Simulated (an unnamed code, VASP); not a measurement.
# Cross-check of ZrSe2 between VASP and the unnamed code

Aim: how closely do two programs agree when they are given the same cell, functional and k mesh? The cell comes out of the VASP series on this material, whose earlier steps may have relaxed, scaled or displaced it; both programs get it as it stands.

Main program and level: unnamed code; plane waves, with VASP 6.6.1 beside it; band structure at PBE, spin-orbit coupling, single point at PBE, spin-orbit coupling and band structure at PBE.

## (1) The starting structure

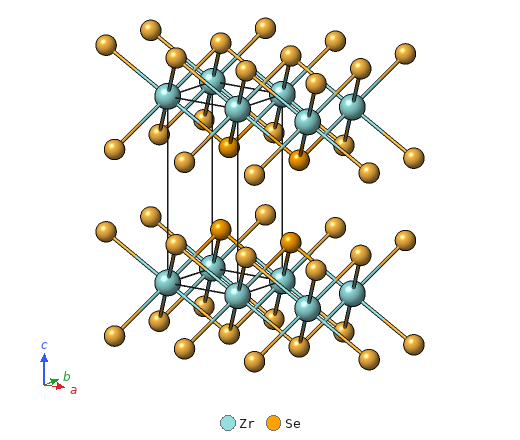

The cell as given, slightly off an axis (zirconium light teal, selenium orange). 2×1×1 cells are drawn. Some periodic images of atoms are drawn too.

## (2) the unnamed code: band structure, PBE, spin-orbit coupling

The unnamed code runs on its fully relativistic PAW (standard-fr) files.

Levels along a path test the potential and the projectors away from the mesh points.

Input file input.yaml:

```yaml
crystal:
  lattice:
    - [3.798, 0.0, 0.0]
    - [-1.899, 3.289164, 0.0]
    - [0.0, 0.0, 6.192]
  atoms:
    - { symbol: Zr, position: [0.0, 0.0, 0.0] }
    - { symbol: Se, position: [0.333333, 0.666667, 0.2546983659] }
    - { symbol: Se, position: [0.666667, 0.333333, 0.7453016341] }
hamiltonian:
  xc: pbe
  pseudopotentials: { kind: paw_fr }
magnetization:
  noncollinear: true
  spin_orbit: true
kpoints:
  mp_grid: { grid: [8, 8, 6] }
  band_path:
    path:
      - [0.0, 0.0, 0.0]
      - [0.13333, 0.0, 0.0]
      - [0.3, 0.0, 0.0]
      - [0.46667, 0.0, 0.0]
      - [0.46667, 0.06667, 0.0]
      - [0.41111, 0.17778, 0.0]
      - [0.35556, 0.28889, 0.0]
      - [0.28889, 0.28889, 0.0]
      - [0.17778, 0.17778, 0.0]
      - [0.06667, 0.06667, 0.0]
      - [0.0, 0.0, 0.03333]
      - [0.0, 0.0, 0.2]
      - [0.0, 0.0, 0.36667]
      - [0.0, 0.0, 0.5]
      - [0.16667, 0.0, 0.5]
      - [0.3, 0.0, 0.5]
      - [0.46667, 0.0, 0.5]
      - [0.5, 0.0, 0.5]
      - [0.46667, 0.06667, 0.5]
      - [0.41111, 0.17778, 0.5]
      - [0.35556, 0.28889, 0.5]
      - [0.28889, 0.28889, 0.5]
      - [0.17778, 0.17778, 0.5]
      - [0.06667, 0.06667, 0.5]
      - [0.5, 0.0, 0.46667]
      - [0.5, 0.0, 0.3]
      - [0.5, 0.0, 0.13333]
      - [0.33333, 0.33333, 0.0]
      - [0.33333, 0.33333, 0.16667]
      - [0.33333, 0.33333, 0.33333]
      - [0.33333, 0.33333, 0.5]
    npoints: 1
scf:
  occupations: { method: gaussian, width: 0.02 }
  n_extra_bands: 14
output:
  forces: true
  stress: true
  eigenvalues: true
```

Command:

```bash
> dft run input.yaml --threads 2 --pin off --max-ram 4608MiB --backend cpu --events-out ev --progress --plain --runs-dir out
```

Numbers of over 12 decimals in the logs are rounded to 6 here.

Output:

```text
Warning: the atoms were moved onto the symmetric positions of the space group found under crystal.symmetry.tolerance 1.0e-5 (fractional; no operation is sought that the atoms, as they stand in a round, miss by more than twice it, and no atom is moved by as much as it), and the run uses the moved positions. Before a round's move an operation carried an atom to 3.80e-6 Å from where it should land, the largest such dist [...]
scf.n_extra_bands = 14 over 44 filled bands (N_el = 44.0): the run solves 58 bands
Engine: dft, x86_64-unknown-linux-gnu
Pseudopotentials: kind: paw_fr
Pseudopotential: Zr, paw_fr, valence charge 12, recommended cutoff 420 eV (normal), Zr.paw#standard-fr
Pseudopotential: Se, paw_fr, valence charge 16, recommended cutoff 420 eV (normal), Se.paw#standard-fr
Functional definition: PBE
  parameter kappa = 0.804
  parameter beta = 0.066725
  exchange = pbe_x(kappa = kappa, mu = beta*pi^2/3)
  correlation = pbe_c(beta = beta)
non-collinear run that drives no moment, with spin-orbit: no starting moment large enough to seed its density (crystal.atoms[].spin), no starting occupations that ask for one, no magnetisation constraint and no magnetic field, so the semilocal B_xc is pinned to zero
Crystal: 3 atoms, lattice volume = 77.352 Å³
Basis set: ecut = 420 eV, 1521 PW (Γ), exchange–correlation on 54×54×90 points (8 copies of the dense FFT grid, shifted against one another)
Bands: 58, of which v1, the nominal top of the filled ones, is band 44 counted from 1 (43 counted from 0)
Symmetry: 12 space group operations + 12 with time reversal
Magnetic group: BNS 164.86 (UNI 1316), of the structure as read, at distance tolerance 4.3e-5 Å
k-points: 50 of 384
Projection manifold: j_resolved (fully-relativistic pseudo-atomic orbitals)
Non-local potential: Zr, projectors of the file, l = 0: 3, l = 1: 4, l = 2: 4, l = 3: 4
Non-local potential: Se, projectors of the file, l = 0: 2, l = 1: 4, l = 2: 6, l = 3: 2
PAW form: soft (Blöchl's): semilocal exchange-correlation on the pseudo side does not see the compensation charge
PAW one-centre angular grid: Zr, 590 points (default); XC on 64 Gauss nodes
PAW one-centre angular grid: Se, 590 points (default); XC on 96 Gauss nodes
Initial density: superposition of atomic densities (chi_scale 0.1, normalization cell, long waves kept (reshape's long-wave potential 0.07 eV rms))
Initial wavefunctions: pseudopotential atomic-orbital guess
Functional: x = pbe(κ = 0.804, μ = 0.219515), c = pbe(β = 0.066725)
SCF iter   1: F=—  HF=-15130.260807 eV  |F-HF|=—  |Δ(HF+E_count)|=         —  Δρ=8.53e-2  dr2=2.21e1  dr2_m=0.00e0 (ungated)  ethr=3.10e-3  |M|=0.00e0 ∫|m|=0.00e0 μB  |m|>n=0.0e0 m-floor=0.0e0 τ_xc=0.0e0  β_m=0.30  ⟨swp⟩=6.5  Hψ=6302  notcnv=0  defer=76
preconditioner: auto → Kerker (q_TF=auto, 2.483 Å⁻¹)  [metal: Δε(μ)=0.009 eV  Ē_g=8.291 eV  σ=0.020 eV  W_gap=0.25  n_scr=22 (ndim 8)  ℏωp=16.9 eV  f_vac=0.024  D(μ)=2.55/eV (n_scr^D=22)]
spin=Noncollinear: Kerker preconditioning applied to the charge; magnetization (m_x, m_y, m_z) channels mix plain (no charge-response kernel on spin).
SCF iter   2: F=—  HF=-15128.280716 eV  |F-HF|=—  |Δ(HF+E_count)|=    1.98e0  Δρ=4.03e-2  dr2=5.74e0  dr2_m=0.00e0 (ungated)  ethr=3.10e-3  |M|=0.00e0 ∫|m|=0.00e0 μB  |m|>n=0.0e0 m-floor=0.0e0 τ_xc=0.0e0  β_m=0.40  ⟨swp⟩=2.5  Hψ=2167  notcnv=0  defer=390
SCF iter   3: F=—  HF=-15127.558963 eV  |F-HF|=—  |Δ(HF+E_count)|=   7.22e-1  Δρ=2.07e-2  dr2=1.47e0  dr2_m=0.00e0 (ungated)  ethr=3.10e-3  |M|=0.00e0 ∫|m|=0.00e0 μB  |m|>n=0.0e0 m-floor=0.0e0 τ_xc=0.0e0  β_m=0.59  ⟨swp⟩=2.0  Hψ=1713  notcnv=0  defer=390
SCF iter   4: F=—  HF=-15127.249306 eV  |F-HF|=—  |Δ(HF+E_count)|=   3.10e-1  Δρ=8.68e-3  dr2=1.22e-1  dr2_m=0.00e0 (ungated)  ethr=3.10e-3  |M|=0.00e0 ∫|m|=0.00e0 μB  |m|>n=0.0e0 m-floor=0.0e0 τ_xc=0.0e0  β_m=0.79  ⟨swp⟩=2.0  Hψ=1893  notcnv=0  defer=400
SCF iter   5: F=—  HF=-15127.227545 eV  |F-HF|=—  |Δ(HF+E_count)|=   2.18e-2  Δρ=2.83e-3  dr2=1.84e-2  dr2_m=0.00e0 (ungated)  ethr=2.77e-4  |M|=0.00e0 ∫|m|=0.00e0 μB  |m|>n=0.0e0 m-floor=0.0e0 τ_xc=0.0e0  β_m=0.90  ⟨swp⟩=2.1  Hψ=1872  notcnv=0  defer=396
SCF iter   6: F=—  HF=-15127.231616 eV  |F-HF|=—  |Δ(HF+E_count)|=   4.07e-3  Δρ=1.91e-3  dr2=7.24e-3  dr2_m=0.00e0 (ungated)  ethr=4.18e-5  |M|=0.00e0 ∫|m|=0.00e0 μB  |m|>n=0.0e0 m-floor=0.0e0 τ_xc=0.0e0  β_m=0.95  ⟨swp⟩=3.0  Hψ=2454  notcnv=0  defer=396
SCF iter   7: F=—  HF=-15127.231453 eV  |F-HF|=—  |Δ(HF+E_count)|=   1.63e-4  Δρ=6.62e-4  dr2=6.95e-4  dr2_m=0.00e0 (ungated)  ethr=1.65e-5  |M|=0.00e0 ∫|m|=0.00e0 μB  |m|>n=0.0e0 m-floor=0.0e0 τ_xc=0.0e0  β_m=0.97  ⟨swp⟩=2.0  Hψ=1703  notcnv=0  defer=396
SCF iter   8: F=—  HF=-15127.231546 eV  |F-HF|=—  |Δ(HF+E_count)|=   9.28e-5  Δρ=2.16e-4  dr2=7.46e-5  dr2_m=0.00e0 (ungated)  ethr=1.58e-6  |M|=0.00e0 ∫|m|=0.00e0 μB  |m|>n=0.0e0 m-floor=0.0e0 τ_xc=0.0e0  β_m=0.99  ⟨swp⟩=2.9  Hψ=2322  notcnv=0  defer=396
SCF iter   9: F=—  HF=-15127.231577 eV  |F-HF|=—  |Δ(HF+E_count)|=   3.03e-5  Δρ=4.54e-5  dr2=2.51e-6  dr2_m=0.00e0 (ungated)  ethr=1.70e-7  |M|=0.00e0 ∫|m|=0.00e0 μB  |m|>n=0.0e0 m-floor=0.0e0 τ_xc=0.0e0  β_m=0.99  ⟨swp⟩=2.0  Hψ=1776  notcnv=0  defer=396
SCF iter  10: F=—  HF=-15127.231581 eV  |F-HF|=—  |Δ(HF+E_count)|=   4.08e-6  Δρ=2.89e-5  dr2=1.60e-6  dr2_m=0.00e0 (ungated)  ethr=5.71e-9  |M|=0.00e0 ∫|m|=0.00e0 μB  |m|>n=0.0e0 m-floor=0.0e0 τ_xc=0.0e0  β_m=1.00  ⟨swp⟩=2.0  Hψ=1799  notcnv=0  defer=396
SCF iter  11: F=-15127.231581 eV  HF=-15127.231581 eV  |F-HF|=1.16e-8  |Δ(HF+E_count)|=   8.19e-8  Δρ=5.09e-6  dr2=3.52e-8  dr2_m=0.00e0 (ungated)  ethr=2.27e-10  |M|=0.00e0 ∫|m|=0.00e0 μB  |m|>n=0.0e0 m-floor=0.0e0 τ_xc=0.0e0  ⟨swp⟩=10.1  Hψ=7343  notcnv=0
SCF 1 converged in 11 iterations: F = -15127.231581 eV  dr2 = 3.52e-8
  greatest PAW one-centre occupation: 0.999 electrons in one spin orbital (limit 2), on the Se atom at site 2 (counted from 0), in its partial waves of l = 2
NSCF: frozen V_eff on 31 k-points
SCF converged after 11 iterations
Magnetization: |M| = 0.0000 μB,  M = (+0.0000, +0.0000, +0.0000) μB
Absolute magnetization: 0.0000 μB (∫|m|)
  site 0: m = (+0.0000, +0.0000, +0.0000) μB, |m| = 0.0000 μB  (R = 1.11 Å)
  site 1: m = (+0.0000, +0.0000, +0.0000) μB, |m| = 0.0000 μB  (R = 1.11 Å)
  site 2: m = (+0.0000, +0.0000, +0.0000) μB, |m| = 0.0000 μB  (R = 1.11 Å)
Free energy (F): -15127.231581 eV
Harris-Foulkes:  -15127.231581 eV  (|F-HF|=1.16e-8)
Internal energy: -15127.231581 eV  (E = F + TS)
E sigma→0 (E₀):  -15127.231581 eV
Fermi energy:    8.961336 eV
--- Per-component energies (eV) ---
  E_band       = -897.002393
  E_kinetic    = 569.675348
  E_local      = -5842.608026  (includes V_loc(G=0)·N_el)
  E_nonlocal   = -1113.458461
  E_hartree    = 2759.361872
  E_xc         = -370.954185
  E_vxc        = -388.353101  (∫ρ·V_xc dr)
  E_paw        = -6777.000401  (= ΣΔE_a)
  E_vpaw       = 359.018493  (= ΣTr[D̂ρ^β])
  E_aug_tail   = -0.001165  (compensation charges beyond the density's cutoff)
  E_ewald      = -4352.246563
  E_smearing   = -0.000000  (= −TS)
  E_closure    = -0.000000  (closes the sum)
  Σ components = -15127.231581   (vs F -15127.231581, Δ=0.00e0)
--- Forces (eV/Å), atoms counted from 1 ---
  atom   1  Zr     0.00000000    -0.00000000     0.00000000
  atom   2  Se    -0.00000000    -0.00000000    -0.01329961
  atom   3  Se     0.00000000     0.00000000     0.01329961
  max |Σ_I F_I| component: 1.84e-30 eV/Å
--- Stress (GPa, compression-positive) ---
        0.304787       0.000000      -0.000000
        0.000000       0.304787       0.000000
       -0.000000       0.000000       1.372615
  P = ⅓ Tr σ = 0.6607 GPa (6.607 kbar)
--- Band table (eV; the first three rows and the last of 50) ---
  k-point 0: bands = [... 40 lower, 8.8496, 8.8496, 8.8808, 8.8808, 9.7814, 9.7814, 9.7919, 9.7919, ... 10 higher]
  k-point 1: bands = [... 40 lower, 8.5824, 8.5824, 8.8010, 8.8010, 9.7773, 9.7773, 9.7847, 9.7847, ... 10 higher]
  k-point 2: bands = [... 40 lower, 8.4172, 8.4172, 8.7069, 8.7069, 9.7643, 9.7643, 9.7700, 9.7700, ... 10 higher]
  k-point 49: bands = [... 40 lower, 6.6407, 6.6407, 7.0003, 7.0003, 10.2107, 10.2107, 10.9858, 10.9858, ... 10 higher]
```

The job ended after 26 s (2 threads of AMD EPYC 7B13 (Zen 3), shared host; peak memory 0.81 GiB; 50 s of CPU time).

## (3) VASP: band structure, PBE, spin-orbit coupling

The same cell, functional, mesh and smearing now go to VASP, with its own data sets and cutoff.

Lines of VASP's logs that name or quote its potential files are left out.

Input file INCAR:

```
SYSTEM = ZrSe2
PREC = Accurate
ENCUT = 400
EDIFF = 1E-06
NELM = 100
ISMEAR = 0
SIGMA = 0.02
LREAL = .FALSE.
ALGO = Normal
GGA = PE
LNONCOLLINEAR = .TRUE.
MAGMOM = 0 0 0 0 0 0 0 0 0
NBANDS = 36
GGA_COMPAT = .FALSE.
LASPH = .TRUE.
LSORBIT = .TRUE.
LMAXMIX = 4
LORBIT = 11
LWAVE = .FALSE.
LCHARG = .FALSE.
KPAR = 4
ISIF = 2
```

Input file POSCAR:

```
ZrSe2
1.0
    3.7980000000      0.0000000000      0.0000000000
   -1.8990000000      3.2891640000      0.0000000000
    0.0000000000      0.0000000000      6.1920000000
Zr Se
1 2
Direct
    0.0000000000      0.0000000000      0.0000000000
    0.3333330000      0.6666670000      0.2546983659
    0.6666670000      0.3333330000      0.7453016341
```

Input file KPOINTS:

```
Automatic mesh
0
Gamma
8 8 6
0 0 0
```

Input file KPOINTS_OPT:

```
Line mode
16
Line-mode
Reciprocal
  0.00000000   0.00000000   0.00000000 GAMMA
  0.50000000   0.00000000   0.00000000 M

  0.50000000   0.00000000   0.00000000 M
  0.33333333   0.33333333   0.00000000 K

  0.33333333   0.33333333   0.00000000 K
  0.00000000   0.00000000   0.00000000 GAMMA

  0.00000000   0.00000000   0.00000000 GAMMA
  0.00000000   0.00000000   0.50000000 A

  0.00000000   0.00000000   0.50000000 A
  0.50000000   0.00000000   0.50000000 L

  0.50000000   0.00000000   0.50000000 L
  0.33333333   0.33333333   0.50000000 H

  0.33333333   0.33333333   0.50000000 H
  0.00000000   0.00000000   0.50000000 A

  0.50000000   0.00000000   0.50000000 L
  0.50000000   0.00000000   0.00000000 M

  0.33333333   0.33333333   0.00000000 K
  0.33333333   0.33333333   0.50000000 H
```

Potentials, in the order of the species: Zr_sv and Se (PBE family, release 64).

Command:

```bash
> mpirun -np 4 vasp_ncl
```

Output:

```text
[banner, memory and clock lines left out]
running    4 mpi-ranks, on    1 nodes
 distrk:  each k-point on    1 cores,    4 groups
 distr:  one band on    1 cores,    1 groups

 POSCAR found type information on POSCAR ZrSe
 POSCAR found :  2 types and       3 ions
 LDA part: xc-table for (Slater+PW92), standard interpolation
 POSCAR, INCAR and KPOINTS ok, starting setup
 FFT: planning ... GRIDC
 FFT: planning ... GRID_SOFT
 FFT: planning ... GRID
 WAVECAR not read
 entering main loop
       N       E                     dE             d eps       ncg     rms          rms(c)
DAV:   1     0.157129071728E+03    0.15713E+03   -0.96868E+03  3656   0.992E+02
DAV:   2    -0.886814843195E+01   -0.16600E+03   -0.15841E+03  4484   0.270E+02
DAV:   3    -0.205914673285E+02   -0.11723E+02   -0.11583E+02  5348   0.613E+01
DAV:   4    -0.213142683228E+02   -0.72280E+00   -0.72021E+00  5380   0.121E+01
DAV:   5    -0.213303600397E+02   -0.16092E-01   -0.16090E-01  4980   0.161E+00    0.133E+01
DAV:   6    -0.197314950731E+02    0.15989E+01   -0.28298E+00  3972   0.129E+01    0.524E+00
DAV:   7    -0.196827921243E+02    0.48703E-01   -0.49218E-01  4972   0.387E+00    0.264E+00
DAV:   8    -0.196818151777E+02    0.97695E-03   -0.85720E-02  4568   0.172E+00    0.623E-01
DAV:   9    -0.196830959334E+02   -0.12808E-02   -0.84019E-03  4564   0.604E-01    0.408E-01
DAV:  10    -0.196834115758E+02   -0.31564E-03   -0.88613E-04  5192   0.219E-01    0.114E-01
DAV:  11    -0.196835062051E+02   -0.94629E-04   -0.13706E-04  4404   0.958E-02    0.455E-02
DAV:  12    -0.196835015473E+02    0.46578E-05   -0.10374E-05  4512   0.241E-02    0.108E-02
DAV:  13    -0.196835076972E+02   -0.61499E-05   -0.76665E-06  3560   0.175E-02    0.562E-03
DAV:  14    -0.196835086518E+02   -0.95461E-06   -0.75015E-07  3304   0.590E-03
   1 F= -.19683509E+02 E0= -.19683509E+02  d E =-.101642E-10  mag=     0.0000    -0.0000     0.0000
 Start KPOINTS_OPT (optional k-point list driver)
k-point batch [1-50\144]
       N       E                     dE             ncg
DAV:   1    -0.329759122272E+04   -0.24530E+05     3768
DAV:   2    -0.113690808987E+05   -0.80715E+04     4444
DAV:   3    -0.119590664424E+05   -0.58999E+03     5188
DAV:   4    -0.120014243748E+05   -0.42358E+02     5440
DAV:   5    -0.120024818698E+05   -0.10575E+01     4836
DAV:   6    -0.120024952708E+05   -0.13401E-01     5012
DAV:   7    -0.120024955131E+05   -0.24231E-03     4960
DAV:   8    -0.120024955186E+05   -0.54240E-05     4156
DAV:   9    -0.120024955187E+05   -0.18463E-06     2876
[...]
k-point batch [101-144\144]
       N       E                     dE             ncg
DAV:   1     0.121337683012E+04   -0.29950E+05     3352
DAV:   2    -0.566844719871E+04   -0.68818E+04     3904
DAV:   3    -0.617567660820E+04   -0.50723E+03     4692
DAV:   4    -0.620765107616E+04   -0.31974E+02     4656
DAV:   5    -0.620846587938E+04   -0.81480E+00     4392
DAV:   6    -0.620847596896E+04   -0.10090E-01     4412
DAV:   7    -0.620847618526E+04   -0.21630E-03     4420
DAV:   8    -0.620847618881E+04   -0.35419E-05     3448
DAV:   9    -0.620847618899E+04   -0.18304E-06     2656
```

OUTCAR, selected parts (step 3):

```text
ion  position               nearest neighbor table
   1  0.000  0.000  0.000-   2 2.70   3 2.70   2 2.70   3 2.70   3 2.70   2 2.70
   2  0.333  0.667  0.255-   1 2.70   1 2.70   1 2.70
   3  0.667  0.333  0.745-   1 2.70   1 2.70   1 2.70

  LATTYP: Found a hexagonal cell.
 ALAT       =     3.7980000000
 C/A-ratio  =     1.6303317536

 Subroutine GETGRP returns: Found 12 space group operations
 (whereof 12 operations were pure point group operations)

The static configuration has the point symmetry D_3d.

 Found     50 irreducible k-points:

   k-points           NKPTS =     50   k-points in BZ     NKDIM =     50   number of bands    NBANDS=     36

   dimension x,y,z NGX =    28 NGY =   28 NGZ =   40
   dimension x,y,z NGXF=    56 NGYF=   56 NGZF=   80

   ENCUT  =  400.0 eV  29.40 Ry    5.42 a.u.   6.19  6.19 10.10*2*pi/ulx,y,z

   NELECT =      24.0000    total number of electrons

 k-points in reciprocal lattice and weights: Automatic mesh
   0.00000000  0.00000000  0.00000000       0.003
   0.12500000 -0.00000000  0.00000000       0.016
   0.25000000 -0.00000000  0.00000000       0.016
   0.37500000 -0.00000000  0.00000000       0.016
   0.50000000 -0.00000000  0.00000000       0.008
   0.12500000  0.12500000  0.00000000       0.016
   0.25000000  0.12500000  0.00000000       0.031
   0.37500000  0.12500000  0.00000000       0.031
   0.25000000  0.25000000  0.00000000       0.016
[...]
0.25000000  0.25000000  0.50000000       0.016
   0.37500000  0.25000000  0.50000000       0.016

 average (electrostatic) potential at core
       1 -80.2286       2 -53.3672       3 -53.3672

 E-fermi :   4.4977

 k-point     1 :       0.0000    0.0000    0.0000
  band No.  band energies     occupation
    ...
     20       3.9285      1.00000
     21       4.3871      1.00000
     22       4.3871      1.00000
     23       4.4190      1.00000
     24       4.4190      1.00000
     25       5.3155      0.00000
     26       5.3155      0.00000
     27       5.3257      0.00000
     28       5.3257      0.00000
     29       5.7637      0.00000
    ...

 k-point     2 :       0.1250   -0.0000    0.0000
  band No.  band energies     occupation
    ...
     20       3.0732      1.00000
     21       3.7375      1.00000
     22       3.7375      1.00000
     23       4.2431      1.00000
     24       4.2431      1.00000
     25       5.3581      0.00000
     26       5.3581      0.00000
     27       5.8127      0.00000
     28       5.8127      0.00000
     29       6.0290      0.00000
    ...

 k-point     3 :       0.2500   -0.0000    0.0000
  band No.  band energies     occupation
    ...
     20       1.8491      1.00000
     21       3.1553      1.00000
     22       3.1553      1.00000
     23       3.6077      1.00000
     24       3.6077      1.00000
     25       5.0951      0.00000
     26       5.0951      0.00000
     27       6.3459      0.00000
     28       6.3459      0.00000
     29       6.5159      0.00000
    ...

  Total        0.1628717      0.1628717      0.6811479      0.0000000     -0.0000000      0.0000000
  in kB        3.3735325      3.3735315     14.1084908      0.0000000     -0.0000000      0.0000000
  external PRESSURE =       6.9518516 kB  Pullay stress =       0.0000000 kB

  energy-cutoff  :      400.00
  volume of cell :       77.35
      direct lattice vectors                 reciprocal lattice vectors
     3.798000000  0.000000000  0.000000000     0.263296472  0.152014311  0.000000000
    -1.899000000  3.289164000  0.000000000     0.000000000  0.304028622  0.000000000
     0.000000000  0.000000000  6.192000000     0.000000000  0.000000000  0.161498708

 POSITION                                       TOTAL-FORCE (eV/Angst)
 -----------------------------------------------------------------------------------
      0.00000      0.00000      0.00000        -0.000000      0.000000      0.000000
     -0.00000      2.19278      1.57709         0.000000      0.000000      0.006094
      1.89900      1.09639      4.61491        -0.000000     -0.000000     -0.006094
 -----------------------------------------------------------------------------------
    total drift:                               -0.000000      0.000000      0.000000

  FREE ENERGIE OF THE ION-ELECTRON SYSTEM (eV)
  ---------------------------------------------------
  free  energy   TOTEN  =       -19.6835086518 eV

  energy  without entropy=      -19.6835086518  energy(sigma->0) =      -19.68350865

 Spin-Orbit-Coupling matrix elements
 Ion:    1  E_soc:     -0.1416317
 Ion:    2  E_soc:     -0.0396180
 Ion:    3  E_soc:     -0.0396180

 total charge
# of ion       s       p       d       tot
------------------------------------------
    1        2.167   6.007   1.451   9.625
    2        1.463   2.396   0.027   3.886
    3        1.463   2.396   0.027   3.886
--------------------------------------------------
tot          5.092  10.799   1.506  17.398

 magnetization (x)
# of ion       s       p       d       tot
------------------------------------------
    1        0.000   0.000   0.000   0.000
    2        0.000   0.000   0.000   0.000
    3        0.000   0.000   0.000   0.000
--------------------------------------------------
tot          0.000   0.000   0.000   0.000

 magnetization (y)
# of ion       s       p       d       tot
------------------------------------------
    1        0.000  -0.000   0.000  -0.000
    2       -0.000   0.000   0.000  -0.000
    3       -0.000   0.000   0.000  -0.000
--------------------------------------------------
tot         -0.000  -0.000   0.000  -0.000

 magnetization (z)
# of ion       s       p       d       tot
------------------------------------------
    1        0.000  -0.000   0.000  -0.000
    2        0.000   0.000   0.000   0.000
    3        0.000   0.000   0.000   0.000
--------------------------------------------------
tot          0.000  -0.000   0.000  -0.000

[... 3 further parts left out ...]
```

The run ends at a pressure of 0.70 GPa, with forces up to 0.0061 eV/Å.

(Continued in part 2 of 2.)

[Lines on the potential files, build, host, timing and source positions are cut from VASP's logs without a mark.]

[Logs are printed without paths, hosts, clocks, repeated set-up lines and the standing remarks that a program may print on its own settings, such as how far it seeks lower states.]

[Hosts, paths, dates, database ids (printed as entryN), source tags and the programs' standing remarks are cut or masked in the printed files.]
